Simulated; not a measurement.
## Run report: CH4LiMgN, single-point calculation

System: CH4LiMgN.
Method: RKS wB97M-V/def2-TZVPP.

The geometry comes from this level: PBE0-D4/def2-TZVP.

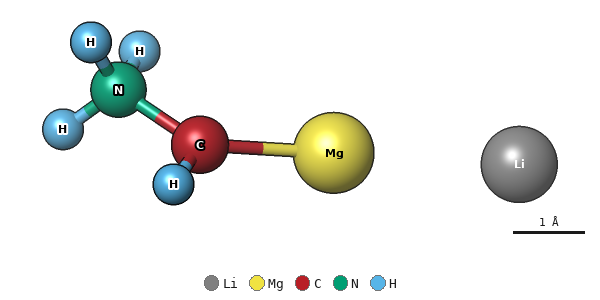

Fig. 1: The input geometry (ball-and-stick view, seen at a tilt). Sticks mark near contacts. Bond lengths as drawn: C–H 1.09 Å, C–Mg 2.01 Å, C–N 1.50 Å and H–N 1.02 to 1.03 Å.

## Input file
```yaml
crystal:
  periodic: [false, false, false]
  atoms:
    - {symbol: Li, position_ang: [0.404085, -2.904180, 3.382972]}
    - {symbol: Mg, position_ang: [0.106836, -0.886436, 1.480085]}
    - {symbol: C, position_ang: [-0.106342, 0.569535, 0.114168]}
    - {symbol: N, position_ang: [-0.445266, 0.519942, -1.342778]}
    - {symbol: H, position_ang: [0.280971, 0.892457, -1.966252]}
    - {symbol: H, position_ang: [0.023209, 1.629615, 0.355032]}
    - {symbol: H, position_ang: [-0.576380, -0.449320, -1.617495]}
    - {symbol: H, position_ang: [-1.314086, 1.004115, -1.598962]}
basis:
  gaussian: {orbitals: def2-TZVPP}
hamiltonian: {xc: {name: wB97M-V}}
```

Launched with:
```bash
dft run in.yaml --threads 2 --pin off --events-out ev --progress --plain --max-ram 4352MiB
```

## Output
```
Functional definition: wB97M-V
  name "wB97M-V"
  cite "Mardirossian & Head-Gordon, J. Chem. Phys. 144, 214110 (2016) doi:10.1063/1.4952647"
  cite "Becke, J. Chem. Phys. 107, 8554 (1997) doi:10.1063/1.475007"
  cite "Vydrov & Van Voorhis, J. Chem. Phys. 133, 244103 (2010) doi:10.1063/1.3521275"
  # Of w^i u^j: cxij and so on, Table III.
  parameter omega = 0.3/bohr
  parameter cx = 0.15
  parameter cx01 = 1.007
  parameter cx10 = 0.259
  parameter css00 = 0.443
  parameter css04 = -1.437
  parameter css10 = -4.535
  parameter css20 = -3.390
  parameter css43 = 4.278
  parameter cos00 = 1.000
  parameter cos10 = 1.358
  parameter cos20 = 2.924
  parameter cos21 = -8.812
  parameter cos60 = -1.390
  parameter cos61 = 9.142
  parameter b = 6.0
  parameter c = 0.01
  gx(w, u) = 1 - cx + cx01*u + cx10*w
  gss(w, u) = css00 + css04*u^4 + css10*w + css20*w^2 + css43*w^4*u^3
  gos(w, u) = cos00 + cos10*w + (cos20 + cos21*u)*w^2 + (cos60 + cos61*u)*w^6
  exchange = spin_sum(e_x_unif_sr(omega)*gx(b97_w, b97_u_x)) + cx*exact_x_sr(omega) + exact_x_lr(omega)
  correlation = spin_sum(e_c_pw_mod_same_spin*gss(b97_w, b97_u_same))
      + integral(e_c_pw_mod_opposite_spin*gos(b97_w_opposite, b97_u_opposite)) + vv10(b, c)
1004 factors; their error is unknown
291 factors; integrals over basis functions are off by at most 3.2e-5 eV
mean field evaluation 1: about -8227.8623 eV, gradient 5.7e1 eV
mean field evaluation 2: about -8197.7789 eV, gradient 8.7e1 eV
mean field evaluation 4: about -8236.4334 eV, gradient 6.8e0 eV
mean field evaluation 8: about -8236.7347 eV, gradient 8.9e-2 eV
mean field evaluation 16: about -8236.7448 eV, gradient 2.3e-4 eV
mean field -8236.74481538 eV, -302.6947888991 hartree, gradient 1.8e-5 eV, S^2 0.000000; 0 other end points of the search recorded, 0 dependent functions left out
reference -8236.74487457 eV, -302.6947910741 hartree; 16, 16 occupied and 153, 153 virtual orbitals, 1004 factors
Total energy: -8236.74487457 eV, -302.6947910741 hartree
```

## Key numbers

| quantity | value |
| --- | --- |
| outcome | converged |
| total energy | −8236.7449 eV |
| SCF solution under orbital rotations | stable |
| hardware | 2 threads of Arm Neoverse N1, 23 GiB of memory available, shared host |
| wall time | 15 s (CPU time 28 s) |
| peak memory | 0.45 GiB |
